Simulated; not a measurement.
Run report: Mo20PH3, geometry relaxation (part 1 of 5)

- system: Mo20PH3 (slab, 24 atoms in the cell)
- method: DFT PBE+D3(BJ), scalar-relativistic, plane waves, PAW, no spin polarisation

The structure derives from an entry of the Crystallography Open Database. The input holds or restrains some coordinates. Forces given for the steps count only the free coordinates. It belongs to a series of runs on one base structure; here: 1 PH3 a cell, donor, over a bridge Mo-Mo site.

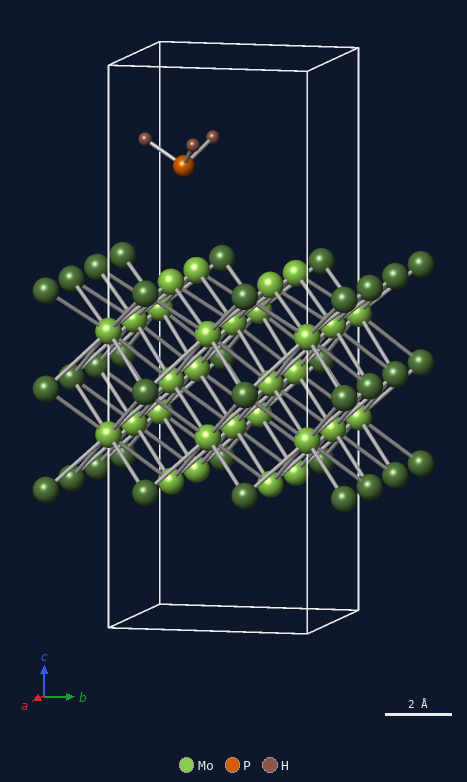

Fig. 1: The structure as given in the input (ball-and-stick view of the cell of the calculation, with the vacuum cut short, seen slightly off an axis; neighbours outside the cell are drawn fainter). An atom can appear more than once, as a periodic image. Near neighbours in the periodic cell (some may lie outside the picture): Mo has 4 Mo at 2.61 to 2.71 Å; Mo has 8 Mo at 2.61 to 2.76 Å; P has 3 H at 1.45 Å; H has 1 P at 1.45 Å.

**Key numbers**

```tsv
quantity	value
outcome	converged under the restraints of the input
electrons treated	288
free energy	−99922.1213 eV
work function, top face	4.36 eV
work function, bottom face	4.06 eV
Fermi energy	4.155 eV
gap on the k-point mesh	none (metallic)
final volume	981.46 Å³
work function (upper face)	4.36 eV
largest force (length of the vector) at the end, held atoms and coordinates included	1.334 eV/Å
hardware	4 threads of Intel Xeon (Granite Rapids), 192 GiB of memory available, shared host
wall time	14 min (CPU time 54 min)
peak memory	3.4 GiB
```

**Notes**

Warnings of the run: the exchange-correlation potential is rough where the density is thin.

**Input file**
```yaml
crystal:
  lattice:
    - [6.2604336858, 0.0, 0.0]
    - [0.0, 6.2604336858, 0.0]
    - [0.0, 0.0, 25.0416336858]
  atoms:
    - { symbol: Mo, position: [0.25, 0.75, 0.3194679748] }
    - { symbol: Mo, position: [0.25, 0.25, 0.3194679748] }
    - { symbol: Mo, position: [0.75, 0.75, 0.3194679748] }
    - { symbol: Mo, position: [0.75, 0.25, 0.3194679748] }
    - { symbol: Mo, position: [0.5, 0.5, 0.381968227] }
    - { symbol: Mo, position: [0.5, 0.0, 0.381968227] }
    - { symbol: Mo, position: [0.0, 0.5, 0.381968227] }
    - { symbol: Mo, position: [0.0, 0.0, 0.381968227] }
    - { symbol: Mo, position: [0.75, 0.25, 0.4433061796] }
    - { symbol: Mo, position: [0.75, 0.75, 0.4433061796] }
    - { symbol: Mo, position: [0.25, 0.25, 0.4433061796] }
    - { symbol: Mo, position: [0.25, 0.75, 0.4433061796] }
    - { symbol: Mo, position: [0.0, 0.0, 0.5088627625] }
    - { symbol: Mo, position: [0.0, 0.5, 0.5088627625] }
    - { symbol: Mo, position: [0.5, 0.0, 0.5088627625] }
    - { symbol: Mo, position: [0.5, 0.5, 0.5088627625] }
    - { symbol: Mo, position: [0.25, 0.75, 0.5638398188] }
    - { symbol: Mo, position: [0.25, 0.25, 0.5638398188] }
    - { symbol: Mo, position: [0.75, 0.75, 0.5638398188] }
    - { symbol: Mo, position: [0.75, 0.25, 0.5638398188] }
    - { symbol: P, position: [0.5, 0.25, 0.6988150382] }
    - { symbol: H, position: [0.33426157, 0.3539555256, 0.7300110859] }
    - { symbol: H, position: [0.4928488092, 0.0544785776, 0.7300110859] }
    - { symbol: H, position: [0.6729110622, 0.3415587861, 0.7300110859] }
basis:
  ecutwfc: 420
kpoints:
  mp_grid: { grid: [3, 3, 1] }
hamiltonian:
  xc: pbe
  dispersion: d3bj
scf:
  occupations: { method: gaussian, width: 0.1 }
output:
  forces: true
  eigenvalues: true
  write_density: true
  write_potential: true
  elf: true
  volumetric_format: npy
relax:
  adjacent_minimum: "off"
  f_tol: 0.04
  max_steps: 100
  constraints: [{ sites: [0, 1, 2, 3, 4, 5, 6, 7] }]
efield:
  axis: 3
  dipole_correction: true
  ramp_width: 0.04
```

Command:
```bash
dft run input.yaml --threads 4 --pin off --max-ram 10240MiB --backend cpu --events-out ev --progress --plain --runs-dir out
```

**What the program printed**
```
Engine: dft, x86_64-unknown-linux-gnu
Pseudopotentials: kind: paw
Pseudopotential: Mo, paw, valence charge 14, recommended cutoff 420 eV (normal), Mo.paw
Pseudopotential: P, paw, valence charge 5, recommended cutoff 420 eV (normal), P.paw
Pseudopotential: H, paw, valence charge 1, recommended cutoff 420 eV (normal), H.paw
Functional definition: PBE
  parameter kappa = 0.804
  parameter beta = 0.06672455060314922
  exchange = pbe_x(kappa = kappa, mu = beta*pi^2/3)
  correlation = pbe_c(beta = beta)
Crystal: 24 atoms, lattice volume = 981.457 Å³
Basis set: ecut = 420 eV, 19223 PW (Γ), exchange–correlation on 90×90×360 points (8 copies of the dense FFT grid, shifted against one another)
Bands: 173, of which v1, the nominal top of the filled ones, is band 144 counted from 1 (143 counted from 0)
Symmetry: 1 space group operations
Space group: P1 (ITA 1), of the structure as read, at distance tolerance 9.9e-5 Å
k-points: 5 of 9 (time reversal used)
Non-local potential: Mo, projectors of the file, l = 0: 3, l = 1: 2, l = 2: 2, l = 3: 1
Non-local potential: P, projectors of the file, l = 0: 2, l = 1: 2, l = 2: 2
Non-local potential: H, projectors of the file, l = 0: 2, l = 1: 1
PAW form: soft (Blöchl's): semilocal exchange-correlation on the pseudo side does not see the compensation charge
PAW one-centre angular grid: Mo, 590 points (default); XC on 64 Gauss nodes
PAW one-centre angular grid: P, 110 points (default); XC on 64 Gauss nodes
PAW one-centre angular grid: H, 110 points (default); XC on 64 Gauss nodes
Initial density: superposition of atomic densities (neutral atoms: chi_scale 0, normalization atom), corrected by the library's trained network
Initial wavefunctions: pseudopotential atomic-orbital guess
Functional: x = pbe(κ = 0.804, μ = 0.2195149727645171), c = pbe(β = 0.06672455060314922)
SCF iter   1: F=—  HF=-99917.740530 eV  |F-HF|=—  |Δ(HF+E_count)|=         —  Δρ=8.89e-3  dr2=3.46e0  ethr=1.77e-3  p=0.117 e·Å  D=2.15e-2 V/Å  ΔV_dip=-0.54 eV  dr2_dipole=1.19e-1  V_vac-E_F(+/−)=3.48/4.02 eV  ⟨swp⟩=8.6  Hψ=3869  notcnv=0
efield: sawtooth ramp at fractional position 0.0047 (placed from the atoms, in the widest stretch of the axis that holds none; the zero of the levels goes with the place), width 0.0400; the density the first Hamiltonian is built on has a dipole p = 0.117 e·Å; the dipole correction subtracts the counter field D = 2.15e-2 V/Å, which shifts the + side's vacuum level by -0.54 eV against the − side's; the planar-averaged density in the ramp window peaks in size at 4.1e-5 e/Å³
preconditioner: auto → LDOS  [metal: Δε(μ)=0.017 eV  Ē_g=3.950 eV  σ=0.100 eV  W_gap=0.10  n_scr=156 (ndim 8)  ℏωp=13.4 eV  f_vac=0.558  D(μ)=24.08/eV (n_scr^D=148)  β→1.0]
SCF iter   2: F=—  HF=-99917.603395 eV  |F-HF|=—  |Δ(HF+E_count)|=   1.37e-1  Δρ=5.12e-3  dr2=7.60e-1  ethr=1.20e-3  p=0.195 e·Å  D=3.59e-2 V/Å  ΔV_dip=-0.90 eV  dr2_dipole=3.15e-2  V_vac-E_F(+/−)=3.09/3.99 eV  ⟨swp⟩=2.0  Hψ=1187  notcnv=0  defer=85
SCF iter   3: F=—  HF=-99917.576779 eV  |F-HF|=—  |Δ(HF+E_count)|=   2.66e-2  Δρ=3.85e-3  dr2=4.22e-1  ethr=2.64e-4  p=0.193 e·Å  D=3.56e-2 V/Å  ΔV_dip=-0.89 eV  dr2_dipole=3.25e-4  V_vac-E_F(+/−)=3.12/4.01 eV  ⟨swp⟩=2.0  Hψ=1151  notcnv=0  defer=85
SCF iter   4: F=—  HF=-99917.541821 eV  |F-HF|=—  |Δ(HF+E_count)|=   3.50e-2  Δρ=4.60e-4  dr2=7.04e-3  ethr=1.47e-4  p=0.199 e·Å  D=3.68e-2 V/Å  ΔV_dip=-0.92 eV  dr2_dipole=2.45e-4  V_vac-E_F(+/−)=3.10/4.02 eV  ⟨swp⟩=2.0  Hψ=1080  notcnv=0  defer=85
SCF iter   5: F=—  HF=-99917.539802 eV  |F-HF|=—  |Δ(HF+E_count)|=   2.02e-3  Δρ=3.06e-4  dr2=2.43e-3  ethr=2.45e-6  p=0.206 e·Å  D=3.80e-2 V/Å  ΔV_dip=-0.95 eV  dr2_dipole=2.48e-5  V_vac-E_F(+/−)=3.07/4.02 eV  ⟨swp⟩=2.8  Hψ=1271  notcnv=0  defer=69
SCF iter   6: F=—  HF=-99917.539707 eV  |F-HF|=—  |Δ(HF+E_count)|=   9.52e-5  Δρ=7.66e-5  dr2=1.70e-4  ethr=8.45e-7  p=0.211 e·Å  D=3.89e-2 V/Å  ΔV_dip=-0.97 eV  dr2_dipole=3.20e-9  V_vac-E_F(+/−)=3.06/4.03 eV  ⟨swp⟩=2.0  Hψ=1060  notcnv=0  defer=69
SCF iter   7: F=—  HF=-99917.539728 eV  |F-HF|=—  |Δ(HF+E_count)|=   2.13e-5  Δρ=4.25e-5  dr2=5.15e-5  ethr=5.92e-8  p=0.213 e·Å  D=3.92e-2 V/Å  ΔV_dip=-0.98 eV  dr2_dipole=1.13e-7  V_vac-E_F(+/−)=3.05/4.04 eV  ⟨swp⟩=2.4  Hψ=1139  notcnv=0  defer=69
SCF iter   8: F=-99917.539722 eV  HF=-99917.539729 eV  |F-HF|=7.17e-6  |Δ(HF+E_count)|=   1.06e-6  Δρ=1.75e-5  dr2=1.09e-5  ethr=1.39e-8  p=0.213 e·Å  D=3.94e-2 V/Å  ΔV_dip=-0.99 eV  dr2_dipole=3.03e-9  V_vac-E_F(+/−)=3.05/4.04 eV  ⟨swp⟩=26.2  Hψ=9584  notcnv=0
SCF 1 converged in 8 iterations: F = -99917.539722 eV  dr2 = 1.09e-5
  greatest PAW one-centre occupation: 0.998 electrons in one spin orbital (limit 2), on the Mo atom at site 16 (counted from 0), in its partial waves of l = 0
relax step   1: F+E_penalty+E_count = -99917.53972214 eV  Δ(F+E_penalty+E_count) = +0.000e0 eV  max|allowed force component| = 3.778e-1 eV/Å  Δτ_max = 0.0000 Å  (8 SCF iters, dr2 threshold 4.00e-5 eV, accepted)
Initial density: handed on by an earlier stage of this run
Initial wavefunctions: those handed on with the density
iter 1 solved again at ethr=4.60e-4 eV; its pass at ethr=3.10e-3 eV (dr2=1.33e0 eV) is discarded
SCF iter   1: F=—  HF=-99917.740244 eV  |F-HF|=—  |Δ(HF+E_count)|=         —  Δρ=7.76e-3  dr2=1.34e0  ethr=4.60e-4  p=0.213 e·Å  D=3.94e-2 V/Å  ΔV_dip=-0.99 eV  dr2_dipole=2.09e-1  V_vac-E_F(+/−)=3.06/4.05 eV  ⟨swp⟩=2.0  Hψ=2964  notcnv=0  defer=55
efield: sawtooth ramp at fractional position 0.0047 (handed on by an earlier solve), width 0.0400; the density the first Hamiltonian is built on has a dipole p = 0.213 e·Å; the dipole correction subtracts the counter field D = 3.94e-2 V/Å, which shifts the + side's vacuum level by -0.99 eV against the − side's; the planar-averaged density in the ramp window peaks in size at 3.2e-6 e/Å³
preconditioner: auto → LDOS  [metal: Δε(μ)=0.029 eV  Ē_g=3.948 eV  σ=0.100 eV  W_gap=0.17  n_scr=156 (ndim 8)  ℏωp=13.4 eV  f_vac=0.558  D(μ)=25.47/eV (n_scr^D=156)  β→1.0]
SCF iter   2: F=—  HF=-99917.692868 eV  |F-HF|=—  |Δ(HF+E_count)|=   4.74e-2  Δρ=3.04e-3  dr2=2.40e-1  ethr=4.60e-4  p=0.269 e·Å  D=4.96e-2 V/Å  ΔV_dip=-1.24 eV  dr2_dipole=1.51e-2  V_vac-E_F(+/−)=2.80/4.04 eV  ⟨swp⟩=3.0  Hψ=1162  notcnv=0  defer=55
SCF iter   3: F=—  HF=-99917.675889 eV  |F-HF|=—  |Δ(HF+E_count)|=   1.70e-2  Δρ=2.36e-3  dr2=1.55e-1  ethr=8.35e-5  p=0.225 e·Å  D=4.14e-2 V/Å  ΔV_dip=-1.04 eV  dr2_dipole=2.79e-3  V_vac-E_F(+/−)=3.01/4.05 eV  ⟨swp⟩=3.0  Hψ=1311  notcnv=0  defer=58
SCF iter   4: F=—  HF=-99917.663034 eV  |F-HF|=—  |Δ(HF+E_count)|=   1.29e-2  Δρ=6.52e-4  dr2=9.61e-3  ethr=5.37e-5  p=0.226 e·Å  D=4.18e-2 V/Å  ΔV_dip=-1.05 eV  dr2_dipole=1.74e-4  V_vac-E_F(+/−)=3.00/4.05 eV  ⟨swp⟩=2.0  Hψ=1018  notcnv=0  defer=58
SCF iter   5: F=—  HF=-99917.661119 eV  |F-HF|=—  |Δ(HF+E_count)|=   1.91e-3  Δρ=2.61e-4  dr2=2.25e-3  ethr=3.34e-6  p=0.234 e·Å  D=4.31e-2 V/Å  ΔV_dip=-1.08 eV  dr2_dipole=9.89e-5  V_vac-E_F(+/−)=2.97/4.05 eV  ⟨swp⟩=3.0  Hψ=1125  notcnv=0  defer=58
SCF iter   6: F=—  HF=-99917.660450 eV  |F-HF|=—  |Δ(HF+E_count)|=   6.70e-4  Δρ=6.84e-5  dr2=1.65e-4  ethr=7.82e-7  p=0.235 e·Å  D=4.34e-2 V/Å  ΔV_dip=-1.09 eV  dr2_dipole=7.54e-6  V_vac-E_F(+/−)=2.96/4.05 eV  ⟨swp⟩=2.0  Hψ=1153  notcnv=0  defer=62
SCF iter   7: F=—  HF=-99917.660446 eV  |F-HF|=—  |Δ(HF+E_count)|=   4.25e-6  Δρ=2.51e-5  dr2=1.93e-5  ethr=5.72e-8  p=0.236 e·Å  D=4.35e-2 V/Å  ΔV_dip=-1.09 eV  dr2_dipole=9.81e-8  V_vac-E_F(+/−)=2.96/4.05 eV  ⟨swp⟩=2.0  Hψ=1100  notcnv=0  defer=62
SCF iter   8: F=-99917.660446 eV  HF=-99917.660447 eV  |F-HF|=9.93e-7  |Δ(HF+E_count)|=   9.57e-7  Δρ=9.58e-6  dr2=2.30e-6  ethr=3.10e-9  p=0.236 e·Å  D=4.36e-2 V/Å  ΔV_dip=-1.09 eV  dr2_dipole=1.57e-7  V_vac-E_F(+/−)=2.96/4.05 eV  ⟨swp⟩=25.6  Hψ=8485  notcnv=0
SCF 2 converged in 8 iterations: F = -99917.660446 eV  dr2 = 2.30e-6
[... from here on the iterations of each SCF are left out, up to the last one ...]
relax step   2: F+E_penalty+E_count = -99917.66044555 eV  Δ(F+E_penalty+E_count) = -1.207e-1 eV  max|allowed force component| = 2.520e-1 eV/Å  Δτ_max = 0.1949 Å  (8 SCF iters, dr2 threshold 8.92e-6 eV, accepted)
[... from here on the SCF iterations and repeated set-up lines of each step are left out, up to the last step ...]
SCF 3 converged in 8 iterations: F = -99917.796946 eV  dr2 = 8.66e-7
relax step   3: F+E_penalty+E_count = -99917.79694583 eV  Δ(F+E_penalty+E_count) = -1.365e-1 eV  max|allowed force component| = 4.188e-1 eV/Å  Δτ_max = 0.1951 Å  (8 SCF iters, dr2 threshold 3.97e-6 eV, accepted)
SCF 4 converged in 6 iterations: F = -99917.970949 eV  dr2 = 2.15e-5
relax step   4: F+E_penalty+E_count = -99917.97094936 eV  Δ(F+E_penalty+E_count) = -1.740e-1 eV  max|allowed force component| = 6.028e-1 eV/Å  Δτ_max = 0.1949 Å  (6 SCF iters, dr2 threshold 7.80e-5 eV, accepted)
SCF 5 converged in 6 iterations: F = -99918.186405 eV  dr2 = 5.97e-5
relax step   5: F+E_penalty+E_count = -99918.18640519 eV  Δ(F+E_penalty+E_count) = -2.155e-1 eV  max|allowed force component| = 7.621e-1 eV/Å  Δτ_max = 0.1951 Å  (6 SCF iters, dr2 threshold 1.00e-4 eV, accepted)
SCF 6 converged in 6 iterations: F = -99918.408457 eV  dr2 = 7.30e-5
relax step   6: F+E_penalty+E_count = -99918.40845713 eV  Δ(F+E_penalty+E_count) = -2.221e-1 eV  max|allowed force component| = 6.896e-1 eV/Å  Δτ_max = 0.1900 Å  (6 SCF iters, dr2 threshold 1.00e-4 eV, accepted)
SCF 7 converged in 6 iterations: F = -99918.557030 eV  dr2 = 7.09e-5
relax step   7: F+E_penalty+E_count = -99918.55703036 eV  Δ(F+E_penalty+E_count) = -1.486e-1 eV  max|allowed force component| = 4.565e-1 eV/Å  Δτ_max = 0.1970 Å  (6 SCF iters, dr2 threshold 1.00e-4 eV, accepted)
SCF 8 converged in 6 iterations: F = -99918.622949 eV  dr2 = 8.94e-5
relax step   8: F+E_penalty+E_count = -99918.62294866 eV  Δ(F+E_penalty+E_count) = -6.592e-2 eV  max|allowed force component| = 3.440e-1 eV/Å  Δτ_max = 0.1631 Å  (6 SCF iters, dr2 threshold 9.13e-5 eV, accepted)
SCF 9 converged in 6 iterations: F = -99918.766925 eV  dr2 = 3.65e-5
relax step   9: F+E_penalty+E_count = -99918.76692540 eV  Δ(F+E_penalty+E_count) = -1.440e-1 eV  max|allowed force component| = 5.081e-1 eV/Å  Δτ_max = 0.1955 Å  (6 SCF iters, dr2 threshold 5.19e-5 eV, accepted)
SCF 10 converged in 6 iterations: F = -99918.936822 eV  dr2 = 2.12e-5
relax step  10: F+E_penalty+E_count = -99918.93682169 eV  Δ(F+E_penalty+E_count) = -1.699e-1 eV  max|allowed force component| = 4.038e-1 eV/Å  Δτ_max = 0.1955 Å  (6 SCF iters, dr2 threshold 1.00e-4 eV, accepted)
SCF 11 converged in 6 iterations: F = -99919.106722 eV  dr2 = 4.14e-5
relax step  11: F+E_penalty+E_count = -99919.10672227 eV  Δ(F+E_penalty+E_count) = -1.699e-1 eV  max|allowed force component| = 4.427e-1 eV/Å  Δτ_max = 0.1977 Å  (6 SCF iters, dr2 threshold 1.00e-4 eV, accepted)
SCF 12 converged in 6 iterations: F = -99919.238167 eV  dr2 = 2.81e-5
relax step  12: F+E_penalty+E_count = -99919.23816673 eV  Δ(F+E_penalty+E_count) = -1.314e-1 eV  max|allowed force component| = 3.715e-1 eV/Å  Δτ_max = 0.1954 Å  (6 SCF iters, dr2 threshold 1.00e-4 eV, accepted)
SCF 13 converged in 6 iterations: F = -99919.323820 eV  dr2 = 1.43e-5
relax step  13: F+E_penalty+E_count = -99919.32382040 eV  Δ(F+E_penalty+E_count) = -8.565e-2 eV  max|allowed force component| = 1.711e-1 eV/Å  Δτ_max = 0.1977 Å  (6 SCF iters, dr2 threshold 9.72e-5 eV, accepted)
SCF 14 converged in 7 iterations: F = -99919.375096 eV  dr2 = 1.50e-6
relax step  14: F+E_penalty+E_count = -99919.37509565 eV  Δ(F+E_penalty+E_count) = -5.128e-2 eV  max|allowed force component| = 2.031e-1 eV/Å  Δτ_max = 0.1950 Å  (7 SCF iters, dr2 threshold 6.21e-6 eV, accepted)
SCF 15 converged in 7 iterations: F = -99919.427641 eV  dr2 = 1.36e-6
relax step  15: F+E_penalty+E_count = -99919.42764122 eV  Δ(F+E_penalty+E_count) = -5.255e-2 eV  max|allowed force component| = 4.033e-1 eV/Å  Δτ_max = 0.2000 Å  (7 SCF iters, dr2 threshold 8.75e-6 eV, accepted)
SCF 16 converged in 5 iterations: F = -99919.455959 eV  dr2 = 5.59e-5
relax step  16: F+E_penalty+E_count = -99919.45595891 eV  Δ(F+E_penalty+E_count) = -2.832e-2 eV  max|allowed force component| = 1.544e-1 eV/Å  Δτ_max = 0.1821 Å  (5 SCF iters, dr2 threshold 1.00e-4 eV, accepted)
SCF 17 converged in 7 iterations: F = -99919.483110 eV  dr2 = 7.57e-7
relax step  17: F+E_penalty+E_count = -99919.48311020 eV  Δ(F+E_penalty+E_count) = -2.715e-2 eV  max|allowed force component| = 2.366e-1 eV/Å  Δτ_max = 0.1389 Å  (7 SCF iters, dr2 threshold 3.49e-6 eV, accepted)
SCF 18 converged in 6 iterations: F = -99919.523741 eV  dr2 = 6.86e-6
relax step  18: F+E_penalty+E_count = -99919.52374081 eV  Δ(F+E_penalty+E_count) = -4.063e-2 eV  max|allowed force component| = 1.395e-1 eV/Å  Δτ_max = 0.1951 Å  (6 SCF iters, dr2 threshold 8.20e-6 eV, accepted)
SCF 19 converged in 6 iterations: F = -99919.570196 eV  dr2 = 3.77e-6
relax step  19: F+E_penalty+E_count = -99919.57019620 eV  Δ(F+E_penalty+E_count) = -4.646e-2 eV  max|allowed force component| = 1.713e-1 eV/Å  Δτ_max = 0.1960 Å  (6 SCF iters, dr2 threshold 6.76e-6 eV, accepted)
SCF 20 converged in 6 iterations: F = -99919.621068 eV  dr2 = 5.88e-6
relax step  20: F+E_penalty+E_count = -99919.62106827 eV  Δ(F+E_penalty+E_count) = -5.087e-2 eV  max|allowed force component| = 2.618e-1 eV/Å  Δτ_max = 0.2000 Å  (6 SCF iters, dr2 threshold 1.02e-5 eV, accepted)
SCF 21 converged in 5 iterations: F = -99919.695729 eV  dr2 = 2.78e-5
relax step  21: F+E_penalty+E_count = -99919.69572884 eV  Δ(F+E_penalty+E_count) = -7.466e-2 eV  max|allowed force component| = 3.515e-1 eV/Å  Δτ_max = 0.1946 Å  (5 SCF iters, dr2 threshold 6.85e-5 eV, accepted)
SCF 22 converged in 5 iterations: F = -99919.803296 eV  dr2 = 3.18e-5
```
